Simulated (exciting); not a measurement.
# Core excitons at the Se K edge of MgSe, part 2 of 2

Wanted: the near-edge spectrum and the bound core excitons at the Se K edge of MgSe.

exciting sodium; X-ray absorption, core-level Bethe-Salpeter equation, exchange and statically screened direct term, Tamm-Dancoff, all-electron LAPW+lo LDA.

So far. Step 6 (Exchange alone): Maxima (height): 5.7 eV (0.71) and 16.8 eV (0.58). The spectrum is that of the independent-particle run within 1 %. Step 7 (Direct term alone): Maxima (height): 2.2 eV (1.00) and 13.3 eV (0.48). The spectrum is that of the singlet run within 1 %.

## Step 9: Coarser mesh

Changed against the first singlet run: k mesh from 4×4×2 to 3×3×1.

The input, input.xml:

```
<input>
  <title>MgSe</title>
  <structure speciespath="." autormt="false" epslat="1.0e-5">
    <crystal>
      <basevect>7.9774168758 0.0000000000 0.0000000000</basevect>
      <basevect>-3.9887084380 6.9086456711 0.0000000000</basevect>
      <basevect>0.0000000000 0.0000000000 12.8817297652</basevect>
    </crystal>
    <species speciesfile="Se.xml" rmt="2.300">
      <atom coord="0.3333333333 0.6666666667 0.3766877600"/>
      <atom coord="0.6666666667 0.3333333333 0.8766877600"/>
    </species>
    <species speciesfile="Mg.xml" rmt="2.300">
      <atom coord="0.3333333333 0.6666666667 0.9983122400"/>
      <atom coord="0.6666666667 0.3333333333 0.4983122400"/>
    </species>
  </structure>
  <groundstate do="skip" xctype="LDA_PW" ngridk="4 4 2" rgkmax="7" gmaxvr="14" nempty="8" swidth="0.001" maxscl="100" epsengy="1e-5"/>
  <xs xstype="BSE" ngridk="3 3 1" ngridq="3 3 1" vkloff="0.097 0.273 0.493" rgkmax="7" nempty="40" gqmax="3" lmaxapwwf="5" lmaxemat="2" broad="0.04300" tevout="true">
    <energywindow intv="457.979 459.596" points="439"/>
    <screening screentype="full" nempty="67"/>
    <BSE xas="true" xasspecies="1" xasatom="1" xasedge="K" bsetype="singlet" nstlxas="1 36"/>
    <qpointset>
      <qpoint>0 0 0</qpoint>
    </qpointset>
    <plan>
      <doonly task="xsgeneigvec"/>
      <doonly task="writepmatxs"/>
      <doonly task="scrgeneigvec"/>
      <doonly task="scrwritepmat"/>
      <doonly task="screen"/>
      <doonly task="scrcoulint"/>
      <doonly task="exccoulint"/>
    </plan>
  </xs>
</input>
```

The input, input.xml for the last start (plan only):

```
  <plan>
    <doonly task="bse"/>
  </plan>
```

The run is started by

```bash
OMP_NUM_THREADS=1 mpirun -n 2 exciting
OMP_NUM_THREADS=2 exciting
```

Numbers of over 12 decimals in the logs are rounded to 6 here.

Log:

```text
| EXCITING SODIUM started for task xsgeneigvec ( 301)                          =
One-shot GS runs for BSE calculations
One-shot GS runs for k+qmt/2 grids
Info(xsgeneigvec): Generating eigenvectors for Q-point      1
Info(xsgeneigvec): Generation of eigenvectors finished
| EXCITING SODIUM started for task writepmatxs ( 320)                          =
Info(writepmatxs): Momentum matrix elements finished
| EXCITING SODIUM started for task scrgeneigvec ( 401)                         =
One-shot GS runs for BSE calculations
One-shot GS runs for k+qmt/2 grids
[...]
Info(setup_bse_block): Setting up RR part of hamiltonian
Info(setup_bse_block): Singlet spin state
Info(bse): Diagonalizing RR Hamiltonian (TDA)
Info(bse): Invoking Lapack routine ZHEEVR
       648 eigen solutions found in the interval:
         i1=       1 i2=     648
Info(bse): Writing excition energies and oscillator strengths to text file.
Info(makespectrum_dist): Making spectrum using formula for coupling with time reversed AR basis.
Info(makespectrum_dist): Using formalism for vanishing momentum transfer.
Info(writederived): Writing quantities derived from the macroscopic dielectric function.
Info(bselauncher): Spectrum finished for iqmt=  1
Info(bselauncher): All done for BSE type singlet
```

Elapsed: 9.8 min, on 2 MPI ranks of Intel Xeon at 2.70GHz, shared host.

Wall time by task: xsgeneigvec 5.5 s, writepmatxs 8.9 s, scrgeneigvec 5 s, scrwritepmat 6.5 s, screen 47 s, scrcoulint 51 s, exccoulint 7.6 min, bse 1.5 s.

These settings are cheaper. The spectrum differs from the singlet run by 5 % r.m.s. The first bright state moves from 0.54 to 0.63 eV. The lowest bare transition of this run lies at 1.53 eV, against 1.04. A coarse mesh samples few band energies, and it inflates the long-range part of the attraction.

| E (eV) | first run | this run |
| --- | --- | --- |
| -8.0 | 0.03 | 0.03 |
| -7.0 | 0.03 | 0.03 |
| -6.0 | 0.04 | 0.04 |
| -5.0 | 0.05 | 0.05 |
| -4.0 | 0.07 | 0.06 |
| -3.0 | 0.09 | 0.09 |
| -2.0 | 0.13 | 0.13 |
| -1.0 | 0.22 | 0.22 |
| 0.0 | 0.44 | 0.43 |
| 1.0 | 0.79 | 0.77 |
| 2.0 | 0.99 | 0.96 |
| 3.0 | 0.93 | 0.92 |
| 4.0 | 0.82 | 0.81 |
| 5.0 | 0.70 | 0.69 |
| 6.0 | 0.57 | 0.59 |
| 7.0 | 0.49 | 0.54 |
| 8.0 | 0.43 | 0.45 |
| 9.0 | 0.43 | 0.44 |
| 10.0 | 0.45 | 0.48 |
| 11.0 | 0.46 | 0.48 |
| 12.0 | 0.46 | 0.46 |
| 13.0 | 0.48 | 0.45 |
| 14.0 | 0.47 | 0.44 |
| 15.0 | 0.44 | 0.41 |
| 16.0 | 0.42 | 0.37 |
| 17.0 | 0.38 | 0.35 |
| 18.0 | 0.34 | 0.35 |

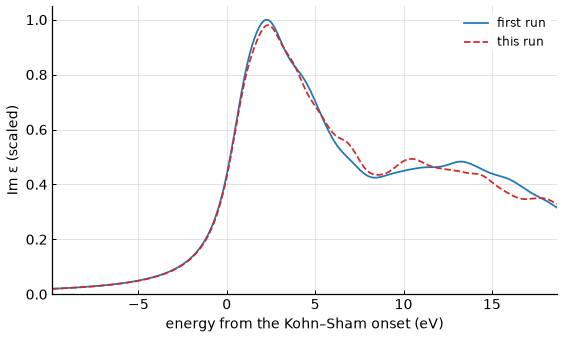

This run beside the first singlet run.

## Step 10: From independent particles to the full kernel

| level | curve passes 0.15 (eV) | highest maximum (eV) | its height |
| --- | --- | --- | --- |
| IP | 0.5 | 5.7 | 0.71 |
| RPA | 0.5 | 5.7 | 0.71 |
| direct only | -1.7 | 2.2 | 1.00 |
| singlet | -1.7 | 2.2 | 1.00 |

| E (eV) | IP | RPA | direct only | singlet |
| --- | --- | --- | --- | --- |
| -8.0 | 0.02 | 0.02 | 0.03 | 0.03 |
| -7.0 | 0.02 | 0.02 | 0.03 | 0.03 |
| -6.0 | 0.02 | 0.02 | 0.04 | 0.04 |
| -5.0 | 0.03 | 0.03 | 0.05 | 0.05 |
| -4.0 | 0.03 | 0.03 | 0.07 | 0.07 |
| -3.0 | 0.04 | 0.04 | 0.09 | 0.09 |
| -2.0 | 0.05 | 0.05 | 0.13 | 0.13 |
| -1.0 | 0.08 | 0.08 | 0.22 | 0.22 |
| 0.0 | 0.12 | 0.12 | 0.44 | 0.44 |
| 1.0 | 0.20 | 0.20 | 0.79 | 0.79 |
| 2.0 | 0.33 | 0.33 | 0.99 | 0.99 |
| 3.0 | 0.49 | 0.49 | 0.93 | 0.93 |
| 4.0 | 0.61 | 0.61 | 0.82 | 0.82 |
| 5.0 | 0.68 | 0.68 | 0.70 | 0.70 |
| 6.0 | 0.71 | 0.71 | 0.57 | 0.57 |
| 7.0 | 0.63 | 0.63 | 0.49 | 0.49 |
| 8.0 | 0.55 | 0.55 | 0.43 | 0.43 |
| 9.0 | 0.47 | 0.47 | 0.43 | 0.43 |
| 10.0 | 0.46 | 0.46 | 0.45 | 0.45 |
| 11.0 | 0.48 | 0.48 | 0.46 | 0.46 |
| 12.0 | 0.51 | 0.51 | 0.46 | 0.46 |
| 13.0 | 0.52 | 0.52 | 0.48 | 0.48 |
| 14.0 | 0.55 | 0.55 | 0.47 | 0.47 |
| 15.0 | 0.57 | 0.57 | 0.44 | 0.44 |
| 16.0 | 0.57 | 0.57 | 0.42 | 0.42 |
| 17.0 | 0.58 | 0.58 | 0.38 | 0.38 |
| 18.0 | 0.55 | 0.55 | 0.34 | 0.34 |

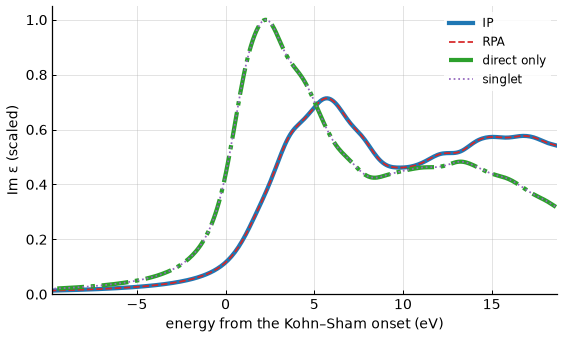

The spectrum at each level.

## Step 11: Outcome

- absorber and edge: Se K, atom 1
- surroundings: 4 Mg at 2.57 Å (tetrahedral, site symmetry 3m)
- first bright state: 0.54 eV from the Kohn–Sham onset, on this mesh
- highest maximum: 2.2 eV
- cost of the BSE run: 33 min on 2 MPI ranks of Intel Xeon at 2.70GHz, shared host; the last task ran on as many threads

Is a core exciton bound? Undecided on this mesh: the first bright state (over 5 % of the brightest) lies at 0.54 eV from the Kohn–Sham onset and at -0.50 eV from the lowest bare transition of its own mesh; weaker or dark states reach down to -0.06 eV. Exchange alone changes the independent-particle spectrum by 0.0 % r.m.s. Leaving exchange out of the full kernel changes the spectrum by 0.0 % r.m.s. With 32 k points the binding energies are rough, and fine structure above the first lines is partly noise of the mesh. The kernel cutoff is low for a compact core orbital, so the effect of exchange is a lower bound. The zero comes from the unshifted 4×4×2 ground-state mesh; it is exact only where the band minimum lies on that mesh. The Kohn–Sham onset, 12474 eV, is no photon energy (tabulated edge of the element: 12658 eV): the scale needs a rigid shift. Bands and screening come from semilocal DFT, whose small gap overscreens. Vibrations and energy-dependent lifetimes are left out. The structure is a Materials Project entry, computed there, and may be a hypothetical form.

[Banner, clock and machine lines of the logs are left out without a mark of their own.]

[Logs are printed without paths, hosts, clocks, repeated set-up lines and the standing remarks that a program may print on its own settings, such as how far it seeks lower states.]

[Hosts, paths, dates, database ids (printed as entryN), source tags and the programs' standing remarks are cut or masked in the printed files.]
